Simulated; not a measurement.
# CaO: freezing in a mode

The task, for CaO: freeze in mode 4 at growing amplitude.

The COD cell was measured well above room temperature, so it is larger than a cold one.

Computed with an electronic-structure code (DFT PBEsol, scalar-relativistic, plane waves, PAW, unless a step's input says otherwise).

### Step 1. Starting point

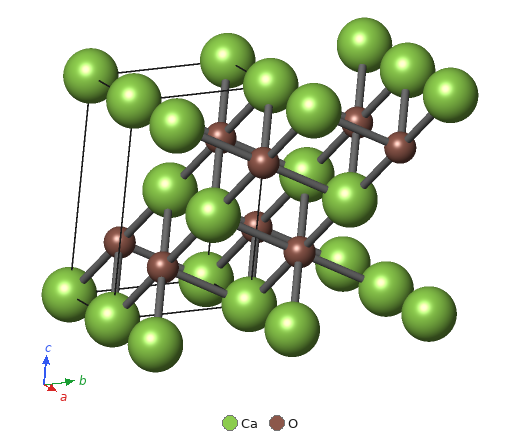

Start, viewed slightly off an axis; calcium green, oxygen brown. 2×2×1 cells are drawn. Atoms on the faces are drawn again on the opposite ones.

As a file:

```
CELL_PARAMETERS angstrom
0.00000 -2.44900 -2.44900
-2.44900 0.00000 -2.44900
2.44900 2.44900 -4.89800
ATOMIC_POSITIONS crystal
Ca 0.50000 0.50000 0.50000
Ca 0.00000 0.00000 0.00000
O 0.75000 0.75000 0.75000
O 0.25000 0.25000 0.25000
```

No relaxation comes first: the listed cell is the starting point.

### Step 2. The reference cell

The cell is repeated 2 times, 4 atoms in all. Reference values: F = -4716.0888 eV; pressure -7.86 GPa; largest force 0.000 eV/Å; gap on the mesh 3.62 eV. It was computed beforehand with the settings of the runs below.

### Step 3. Setting up freezing in a mode

Mode 4 of the phonon run on this cell, counted from the lowest, is frozen in: each atom moves by x times its row below, so x is the largest displacement.

```
atom      ux      uy     uz
 Ca1   0.707  -0.707  0.000
 Ca2  -0.707   0.707  0.000
  O3   0.000   0.000  0.000
  O4   0.000   0.000  0.000
```

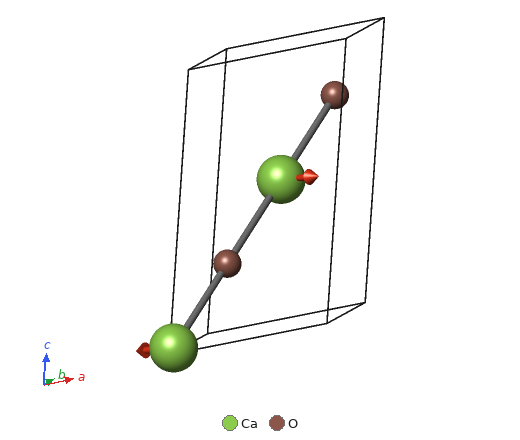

The mode's pattern as arrows, enlarged. Each atom of the cell is drawn once.

### Step 4. x = -0.300 Å

The input, input.yaml:

```yaml
crystal:
  lattice:
    - [0.0, -2.449, -2.449]
    - [-2.449, 0.0, -2.449]
    - [2.449, 2.449, -4.898]
  atoms:
    - { symbol: Ca, position: [0.4133801411, 0.5866198589, 0.5] }
    - { symbol: Ca, position: [0.0866198589, -0.0866198589, 0.0] }
    - { symbol: O, position: [0.75, 0.75, 0.75] }
    - { symbol: O, position: [0.25, 0.25, 0.25] }
basis:
  ecutwfc: 420
kpoints:
  mp_grid: { grid: [9, 9, 8] }
hamiltonian:
  xc: pbesol
scf:
  occupations: { method: gaussian, width: 0.05 }
output:
  forces: true
  stress: true
  eigenvalues: true
```

Launch:

```bash
$ dft run input.yaml --threads 2 --pin off --max-ram 2560MiB --backend cpu --events-out ev --progress --plain --runs-dir out
```

The program printed (excerpt; [...] marks lines left out):

```text
Warning: RAYON_NUM_THREADS=2 ignored (pool sized by the plan → 2); use --threads N
[...]
Pseudopotentials: kind: paw
Pseudopotential: Ca, paw, valence charge 10, recommended cutoff 420 eV (normal), Ca.paw
Pseudopotential: O, paw, valence charge 6, recommended cutoff 420 eV (normal), O.paw
Functional definition: PBEsol
[...]
Crystal: 4 atoms, lattice volume = 58.752 Å³
Basis set: ecut = 420 eV, 1117 PW (Γ), exchange–correlation on 48×48×90 points (8 copies of the dense FFT grid, shifted against one another)
Bands: 20, of which v1, the nominal top of the filled ones, is band 16 counted from 1 (15 counted from 0)
Symmetry: 4 space group operations
Space group: C2/c (ITA 15), of the structure as read, at distance tolerance 3.9e-5 Å
k-points: 185 of 648
[...]
SCF iter   1: F=—  HF=-4715.815292 eV  |F-HF|=—  |Δ(HF+E_count)|=         —  Δρ=1.39e-2  dr2=1.03e-1  ethr=1.77e-3  ⟨swp⟩=7.1  Hψ=20890  notcnv=0
[...]
SCF iter   6: F=-4715.788751 eV  HF=-4715.788751 eV  |F-HF|=1.64e-9  |Δ(HF+E_count)|=   7.40e-9  Δρ=2.45e-6  dr2=2.60e-9  ethr=2.69e-10  ⟨swp⟩=2.2  Hψ=12947  notcnv=0
[...]
SCF converged after 6 iterations
Free energy (F): -4715.788751 eV
[...]
E sigma→0 (E₀):  -4715.788751 eV
Fermi energy:    8.762633 eV
[...]
--- Forces (eV/Å), atoms counted from 1 ---
  atom   1  Ca     0.73707032    -0.73707032     0.00000000
  atom   2  Ca    -0.73707032     0.73707032    -0.00000000
  atom   3  O      0.00000000    -0.00000000     0.00000000
  atom   4  O      0.00000000     0.00000000     0.00000000
[...]
--- Stress (GPa, compression-positive) ---
       -3.145502       0.956383      -0.826164
        0.956383      -3.145502      -0.826164
       -0.826164      -0.826164      -6.485107
  P = ⅓ Tr σ = -4.2587 GPa (-42.587 kbar)
--- Band table (eV; the first three rows and the last of 185) ---
  k-point 0: bands = ["-30.6216", "-30.5230", "-12.5613", "-11.6018", "-11.5490", "-11.5395", "-11.5279", "-11.4692", "-8.3579", "-7.3341", "4.4157", "5.8378", "5.9063", "6.7367", "6.7793", "6.8499", "10.9493", "12.7174", "13.0641", "13.1639"]
[...]
```

Wall time 7.8 s (2 threads of an Arm CPU, shared host); peak memory 0.43 GiB.

### Step 5. Variant: preconditioner ldos

Changes to input.yaml since step 4:

```diff
@@ -18,5 +18,6 @@
   occupations: { method: gaussian, width: 0.05 }
+  mixing: { preconditioner: ldos }
 output:
   forces: true
+  eigenvalues: true
   stress: true
-  eigenvalues: true
```

Launch:

```bash
$ dft run input.yaml --threads 2 --pin off --max-ram 2560MiB --backend cpu --events-out ev --progress --plain --runs-dir out
```

The program printed:

```text
Warning: RAYON_NUM_THREADS=2 ignored (pool sized by the plan → 2); use --threads N
Engine: dft, aarch64-unknown-linux-gnu
[... 4 set-up lines as earlier in the session ...]
  exchange = pbesol_x
  correlation = pbesol_c
Crystal: 4 atoms, lattice volume = 58.752 Å³
Basis set: ecut = 420 eV, 1117 PW (Γ), exchange–correlation on 48×48×90 points (8 copies of the dense FFT grid, shifted against one another)
Bands: 20, of which v1, the nominal top of the filled ones, is band 16 counted from 1 (15 counted from 0)
[... 2 set-up lines as earlier in the session ...]
k-points: 185 of 648
Non-local potential: Ca, projectors of the file, l = 0: 3, l = 1: 2, l = 2: 2
Non-local potential: O, projectors of the file, l = 0: 2, l = 1: 2, l = 2: 1
PAW form: soft (Blöchl's): semilocal exchange-correlation on the pseudo side does not see the compensation charge
PAW frozen core: Ca, regenerated for the run's functional, and the local potential with it (the file was generated under x = pbe(κ = 0.804, μ = 0.2195149727645171), c = pbe(β = 0.06672455060314922))
PAW frozen core: O, regenerated for the run's functional, and the local potential with it (the file was generated under x = pbe(κ = 0.804, μ = 0.2195149727645171), c = pbe(β = 0.06672455060314922))
PAW one-centre angular grid: Ca, 110 points (default); XC on 64 Gauss nodes
PAW one-centre angular grid: O, 110 points (default); XC on 64 Gauss nodes
Initial density: superposition of atomic densities (neutral atoms: chi_scale 0, normalization atom), corrected by the library's trained network
Initial wavefunctions: pseudopotential atomic-orbital guess
Functional: x = pbesol(κ = 0.804, μ = 0.12345679012345678), c = pbesol(β = 0.046)
SCF iter   1: F=—  HF=-4715.815292 eV  |F-HF|=—  |Δ(HF+E_count)|=         —  Δρ=1.39e-2  dr2=1.03e-1  ethr=1.77e-3  ⟨swp⟩=7.1  Hψ=20890  notcnv=0
SCF iter   2: F=—  HF=-4715.956978 eV  |F-HF|=—  |Δ(HF+E_count)|=   1.42e-1  Δρ=3.72e-2  dr2=7.10e-1  ethr=3.20e-4  ⟨swp⟩=3.0  Hψ=8312  notcnv=0  recentre
SCF iter   3: F=—  HF=-4715.789539 eV  |F-HF|=—  |Δ(HF+E_count)|=   1.67e-1  Δρ=2.36e-3  dr2=3.34e-3  ethr=3.20e-4  ⟨swp⟩=3.3  Hψ=6445  notcnv=0
SCF iter   4: F=—  HF=-4715.788743 eV  |F-HF|=—  |Δ(HF+E_count)|=   7.95e-4  Δρ=2.50e-4  dr2=1.39e-5  ethr=1.04e-5  ⟨swp⟩=2.0  Hψ=5080  notcnv=0
SCF iter   5: F=—  HF=-4715.788751 eV  |F-HF|=—  |Δ(HF+E_count)|=   8.20e-6  Δρ=3.73e-5  dr2=7.84e-7  ethr=4.35e-8  ⟨swp⟩=2.0  Hψ=6003  notcnv=0
SCF iter   6: F=-4715.788751 eV  HF=-4715.788751 eV  |F-HF|=4.63e-9  |Δ(HF+E_count)|=   4.88e-8  Δρ=4.08e-6  dr2=8.79e-9  ethr=3.13e-10  ⟨swp⟩=5.8  Hψ=16834  notcnv=0
SCF 1 converged in 6 iterations: F = -4715.788751 eV  dr2 = 8.79e-9
SCF converged after 6 iterations
Free energy (F): -4715.788751 eV
Harris-Foulkes:  -4715.788751 eV  (|F-HF|=4.63e-9)
Internal energy: -4715.788751 eV  (E = F + TS)
E sigma→0 (E₀):  -4715.788751 eV
Fermi energy:    8.762682 eV
--- Per-component energies (eV) ---
  E_band       = -225.514869
  E_kinetic    = 907.902946
  E_local      = -1867.343890  (includes V_loc(G=0)·N_el)
  E_nonlocal   = 225.527975
  E_hartree    = 620.119829
  E_xc         = -420.249483
  E_vxc        = -531.496075  (∫ρ·V_xc dr)
  E_paw        = -1977.721121  (= ΣΔE_a)
  E_vpaw       = -200.352512  (= ΣTr[D̂ρ^β])
  E_aug_tail   = 0.004811  (compensation charges beyond the density's cutoff)
  E_ewald      = -2204.337983
  E_core_change = 0.308164  (= ΣΔE_core)
  E_smearing   = -0.000000  (= −TS)
  E_closure    = 0.000000  (closes the sum)
  Σ components = -4715.788751   (vs F -4715.788751, Δ=0.00e0)
--- Forces (eV/Å), atoms counted from 1 ---
  atom   1  Ca     0.73707247    -0.73707247     0.00000000
  atom   2  Ca    -0.73707247     0.73707247    -0.00000000
  atom   3  O      0.00000000    -0.00000000     0.00000000
  atom   4  O      0.00000000     0.00000000     0.00000000
  max |Σ_I F_I| component: 1.11e-16 eV/Å
--- Stress (GPa, compression-positive) ---
       -3.145189       0.956432      -0.826163
        0.956432      -3.145189      -0.826163
       -0.826163      -0.826163      -6.484879
  P = ⅓ Tr σ = -4.2584 GPa (-42.584 kbar)
--- Band table (eV; the first three rows and the last of 185) ---
  k-point 0: bands = ["-30.6216", "-30.5230", "-12.5613", "-11.6018", "-11.5490", "-11.5395", "-11.5279", "-11.4692", "-8.3578", "-7.3340", "4.4157", "5.8378", "5.9064", "6.7368", "6.7794", "6.8500", "10.9493", "12.7174", "13.0641", "13.1639"]
  k-point 1: bands = ["-30.6179", "-30.5268", "-12.5296", "-11.6303", "-11.5583", "-11.5386", "-11.5289", "-11.4810", "-8.3079", "-7.3661", "4.4816", "5.8623", "5.9203", "6.6513", "6.7432", "6.7605", "11.1363", "12.6860", "13.0241", "13.2277"]
  k-point 2: bands = ["-30.6074", "-30.5376", "-12.4375", "-11.7413", "-11.5680", "-11.5575", "-11.5152", "-11.4890", "-8.1732", "-7.4595", "4.6736", "5.9315", "5.9428", "6.3478", "6.6393", "6.6490", "11.6253", "12.6235", "12.9044", "13.4122"]
  k-point 184: bands = ["-30.5164", "-30.5164", "-12.1918", "-12.1918", "-11.8058", "-11.8058", "-11.6547", "-11.6547", "-7.6686", "-7.6686", "5.1632", "5.1632", "5.8451", "5.8451", "6.1314", "6.1314", "12.5109", "12.5109", "14.0601", "14.0601"]
```

It took 8.1 s on 2 threads of an Arm CPU, shared host; peak memory 0.43 GiB.

| run | ending | energy change | pressure (GPa) | gap (eV) | force (eV/Å) | cycles | time |
| --- | --- | --- | --- | --- | --- | --- | --- |
| step 4 | converged | 0 | -4.3 | 3.83 | 1.04 | 6 | 7.8 s |
| variant | converged | 0.0 meV/atom | -4.3 | 3.83 | 1.04 | 6 | 8.1 s |

Energy and cycle count are those of the reference, so the change (mixing) left the result and the number of cycles as they were.

### Step 6. x = 0.225 Å

Changes to input.yaml since step 4:

```diff
@@ -6,4 +6,4 @@
   atoms:
-    - { symbol: Ca, position: [0.4133801411, 0.5866198589, 0.5] }
-    - { symbol: Ca, position: [0.0866198589, -0.0866198589, 0.0] }
+    - { symbol: Ca, position: [0.5649648941, 0.4350351059, 0.5] }
+    - { symbol: Ca, position: [-0.0649648941, 0.0649648941, 0.0] }
     - { symbol: O, position: [0.75, 0.75, 0.75] }
```

Launch:

```bash
$ dft run input.yaml --threads 2 --pin off --max-ram 2560MiB --backend cpu --events-out ev --progress --plain --runs-dir out
```

The program printed (excerpt; [...] marks lines left out):

```text
[...]
SCF converged after 6 iterations
Free energy (F): -4715.923187 eV
[...]
E sigma→0 (E₀):  -4715.923187 eV
Fermi energy:    8.753583 eV
[...]
--- Forces (eV/Å), atoms counted from 1 ---
  atom   1  Ca    -0.53345527     0.53345527    -0.00000000
  atom   2  Ca     0.53345527    -0.53345527     0.00000000
  atom   3  O      0.00000000     0.00000000     0.00000000
  atom   4  O      0.00000000     0.00000000     0.00000000
[...]
--- Stress (GPa, compression-positive) ---
       -5.235207       0.467939      -0.491119
        0.467939      -5.235207      -0.491119
       -0.491119      -0.491119      -7.048140
  P = ⅓ Tr σ = -5.8395 GPa (-58.395 kbar)
--- Band table (eV; the first three rows and the last of 185) ---
  k-point 0: bands = ["-30.6521", "-30.5605", "-12.5288", "-11.6097", "-11.5782", "-11.5539", "-11.5467", "-11.5135", "-8.3726", "-7.3600", "4.4030", "5.8349", "5.8725", "6.8189", "6.8447", "6.8861", "11.0065", "12.8415", "13.0961", "13.1085"]
[...]
```

Wall time 7.8 s (2 threads of an Arm CPU, shared host); peak memory 0.43 GiB.

### Step 7. Point x = -0.150 Å

Changes to input.yaml since step 6:

```diff
@@ -6,4 +6,4 @@
   atoms:
-    - { symbol: Ca, position: [0.5649648941, 0.4350351059, 0.5] }
-    - { symbol: Ca, position: [-0.0649648941, 0.0649648941, 0.0] }
+    - { symbol: Ca, position: [0.4566900706, 0.5433099294, 0.5] }
+    - { symbol: Ca, position: [0.0433099294, -0.0433099294, 0.0] }
     - { symbol: O, position: [0.75, 0.75, 0.75] }
```

Launch:

```bash
$ dft run input.yaml --threads 2 --pin off --max-ram 2560MiB --backend cpu --events-out ev --progress --plain --runs-dir out
```

The program printed (excerpt; [...] marks lines left out):

```text
Warning: RAYON_NUM_THREADS=2 ignored (pool sized by the plan → 2); use --threads N
[...]
[... 4 set-up lines as earlier in the session ...]
[...]
Crystal: 4 atoms, lattice volume = 58.752 Å³
Basis set: ecut = 420 eV, 1117 PW (Γ), exchange–correlation on 48×48×90 points (8 copies of the dense FFT grid, shifted against one another)
Bands: 20, of which v1, the nominal top of the filled ones, is band 16 counted from 1 (15 counted from 0)
[... 2 set-up lines as earlier in the session ...]
k-points: 185 of 648
[...]
SCF iter   1: F=—  HF=-4716.042584 eV  |F-HF|=—  |Δ(HF+E_count)|=         —  Δρ=1.39e-2  dr2=1.02e-1  ethr=1.77e-3  ⟨swp⟩=7.1  Hψ=20818  notcnv=0
[...]
SCF iter   6: F=-4716.016234 eV  HF=-4716.016234 eV  |F-HF|=1.43e-9  |Δ(HF+E_count)|=   8.03e-9  Δρ=2.27e-6  dr2=2.23e-9  ethr=2.09e-10  ⟨swp⟩=2.2  Hψ=12921  notcnv=0
[...]
SCF converged after 6 iterations
Free energy (F): -4716.016234 eV
[...]
E sigma→0 (E₀):  -4716.016234 eV
Fermi energy:    8.748122 eV
[...]
--- Forces (eV/Å), atoms counted from 1 ---
  atom   1  Ca     0.34611073    -0.34611073     0.00000000
  atom   2  Ca    -0.34611073     0.34611073    -0.00000000
  atom   3  O      0.00000000     0.00000000     0.00000000
  atom   4  O      0.00000000     0.00000000     0.00000000
[...]
--- Stress (GPa, compression-positive) ---
       -6.701624       0.185276      -0.227025
        0.185276      -6.701624      -0.227025
       -0.227025      -0.227025      -7.485790
  P = ⅓ Tr σ = -6.9630 GPa (-69.630 kbar)
--- Band table (eV; the first three rows and the last of 185) ---
  k-point 0: bands = ["-30.6739", "-30.5874", "-12.5056", "-11.6152", "-11.6006", "-11.5640", "-11.5606", "-11.5458", "-8.3827", "-7.3745", "4.3927", "5.8332", "5.8497", "6.8814", "6.8936", "6.9125", "11.0435", "12.9318", "13.0450", "13.0698"]
[...]
```

Run time: 7.7 s. Hardware: 2 threads of an Arm CPU, shared host; peak memory 0.43 GiB.

### Step 8. Changed: dr2_threshold 1.0e-06

Changes to input.yaml since step 7:

```diff
@@ -18,5 +18,6 @@
   occupations: { method: gaussian, width: 0.05 }
+  convergence: { dr2_threshold: 1.0e-06 }
 output:
   forces: true
+  eigenvalues: true
   stress: true
-  eigenvalues: true
```

Launch:

```bash
$ dft run input.yaml --threads 2 --pin off --max-ram 2560MiB --backend cpu --events-out ev --progress --plain --runs-dir out
```

The program printed (excerpt; [...] marks lines left out):

```text
Warning: scf.convergence.dr2_threshold = 1e-6 eV is looser than this run's default, which is 1e-7 eV or tighter. The error in the forces grows as the threshold's square root, so leave the key out unless less accurate forces are enough
Warning: output.stress: scf.convergence.dr2_threshold = 1e-6 eV is looser than the 4e-10 eV advised for a printed stress (1e-10 eV for each atom of the cell: 4). What an SCF threshold leaves in a stress goes as its square root, and in the free energy as the threshold itself, and one [...]
Warning: RAYON_NUM_THREADS=2 ignored (pool sized by the plan → 2); use --threads N
[...]
[... 4 set-up lines as earlier in the session ...]
[...]
Crystal: 4 atoms, lattice volume = 58.752 Å³
Basis set: ecut = 420 eV, 1117 PW (Γ), exchange–correlation on 48×48×90 points (8 copies of the dense FFT grid, shifted against one another)
Bands: 20, of which v1, the nominal top of the filled ones, is band 16 counted from 1 (15 counted from 0)
[... 2 set-up lines as earlier in the session ...]
k-points: 185 of 648
[...]
SCF iter   1: F=—  HF=-4716.042584 eV  |F-HF|=—  |Δ(HF+E_count)|=         —  Δρ=1.39e-2  dr2=1.02e-1  ethr=1.77e-3  ⟨swp⟩=7.1  Hψ=20818  notcnv=0
[...]
SCF iter   6: F=-4716.016234 eV  HF=-4716.016234 eV  |F-HF|=1.41e-9  |Δ(HF+E_count)|=   8.09e-9  Δρ=2.26e-6  dr2=2.20e-9  ethr=2.07e-10  ⟨swp⟩=2.2  Hψ=11383  notcnv=0
[...]
SCF converged after 6 iterations
Free energy (F): -4716.016234 eV
[...]
E sigma→0 (E₀):  -4716.016234 eV
Fermi energy:    8.748122 eV
[...]
--- Forces (eV/Å), atoms counted from 1 ---
  atom   1  Ca     0.34611028    -0.34611028     0.00000000
  atom   2  Ca    -0.34611028     0.34611028    -0.00000000
  atom   3  O      0.00000000    -0.00000000    -0.00000000
  atom   4  O      0.00000000     0.00000000    -0.00000000
[...]
--- Stress (GPa, compression-positive) ---
       -6.701617       0.185275      -0.227025
        0.185275      -6.701617      -0.227025
       -0.227025      -0.227025      -7.485784
  P = ⅓ Tr σ = -6.9630 GPa (-69.630 kbar)
--- Band table (eV; the first three rows and the last of 185) ---
  k-point 0: bands = ["-30.6739", "-30.5874", "-12.5056", "-11.6152", "-11.6006", "-11.5640", "-11.5606", "-11.5458", "-8.3827", "-7.3745", "4.3927", "5.8332", "5.8497", "6.8814", "6.8936", "6.9125", "11.0435", "12.9318", "13.0450", "13.0698"]
[...]
```

Run time: 8.1 s. Hardware: 2 threads of an Arm CPU, shared host; peak memory 0.43 GiB.

| run | ending | energy change | pressure (GPa) | gap (eV) | force (eV/Å) | cycles | time |
| --- | --- | --- | --- | --- | --- | --- | --- |
| step 7 | converged | 0 | -7.0 | 3.67 | 0.49 | 6 | 7.7 s |
| variant | converged | 0.0 meV/atom | -7.0 | 3.67 | 0.49 | 6 | 8.1 s |

Energy and cycle count are those of the reference, so the change (convergence setting) left the result and the number of cycles as they were.

### Step 9. Point x = 0.075 Å

Changes to input.yaml since step 7:

```diff
@@ -6,4 +6,4 @@
   atoms:
-    - { symbol: Ca, position: [0.4566900706, 0.5433099294, 0.5] }
-    - { symbol: Ca, position: [0.0433099294, -0.0433099294, 0.0] }
+    - { symbol: Ca, position: [0.5216549647, 0.4783450353, 0.5] }
+    - { symbol: Ca, position: [-0.0216549647, 0.0216549647, 0.0] }
     - { symbol: O, position: [0.75, 0.75, 0.75] }
@@ -22 +22,5 @@
   eigenvalues: true
+  write_density: true
+  write_potential: true
+  elf: true
+  volumetric_format: npy
```

Launch:

```bash
$ dft run input.yaml --threads 2 --pin off --max-ram 2560MiB --backend cpu --events-out ev --progress --plain --runs-dir out
```

The program printed (excerpt; [...] marks lines left out):

```text
[...]
SCF converged after 6 iterations
Free energy (F): -4716.070838 eV
[...]
E sigma→0 (E₀):  -4716.070838 eV
Fermi energy:    8.745270 eV
[...]
--- Forces (eV/Å), atoms counted from 1 ---
  atom   1  Ca    -0.17013767     0.17013767    -0.00000000
  atom   2  Ca     0.17013767    -0.17013767     0.00000000
  atom   3  O      0.00000000     0.00000000     0.00000000
  atom   4  O      0.00000000     0.00000000    -0.00000000
[...]
--- Stress (GPa, compression-positive) ---
       -7.570457       0.042848      -0.058083
        0.042848      -7.570457      -0.058083
       -0.058083      -0.058083      -7.763153
  P = ⅓ Tr σ = -7.6347 GPa (-76.347 kbar)
--- Band table (eV; the first three rows and the last of 185) ---
  k-point 0: bands = ["-30.6869", "-30.6037", "-12.4918", "-11.6184", "-11.6147", "-11.5700", "-11.5691", "-11.5654", "-8.3886", "-7.3817", "4.3861", "5.8325", "5.8366", "6.9206", "6.9237", "6.9285", "11.0639", "12.9854", "13.0135", "13.0219"]
[...]
```

Wall time 10 s (2 threads of an Arm CPU, shared host); peak memory 0.42 GiB.

Axes a, b and c in the maps are those of this run's conventional cell (a, b, c = 5.999, 3.463, 5.999 Å).

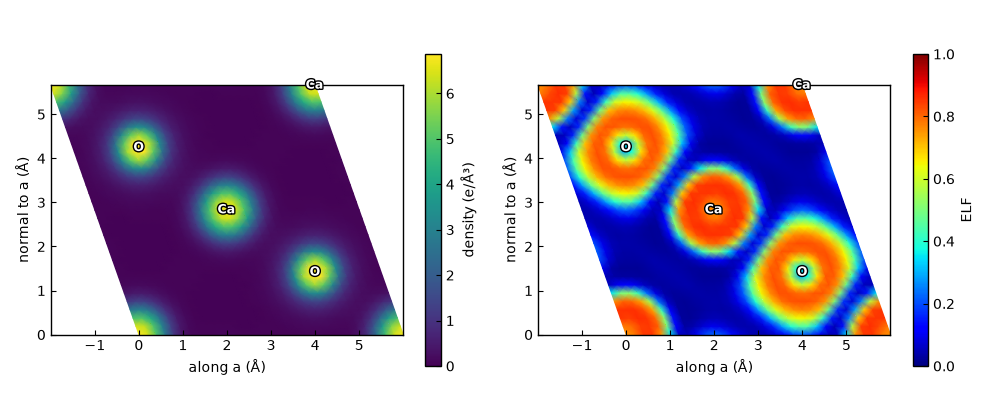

Density (left) and ELF (right) in a lattice plane of the grid's cell (edges 6.00 and 6.00 Å, at 0.000 of the third edge), which holds Ca and O. Only atoms in the plane are labelled. Both are smooth fields of the valence electrons: close to the nuclei they are not physical.

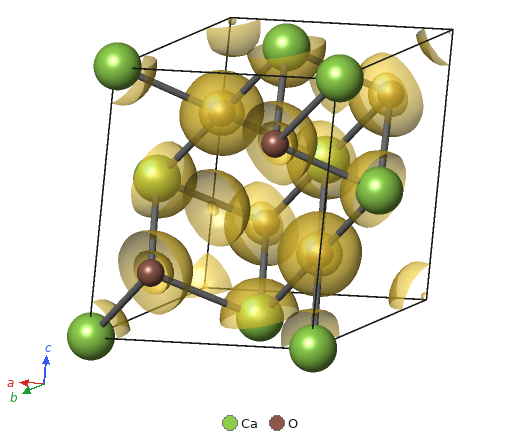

Surface of ELF = 0.77, drawn in one cell.

Maxima of ELF outside the ion cores: 0.83 in the shell around O, 0.6 Å from O.

[end of part 1 of 2]
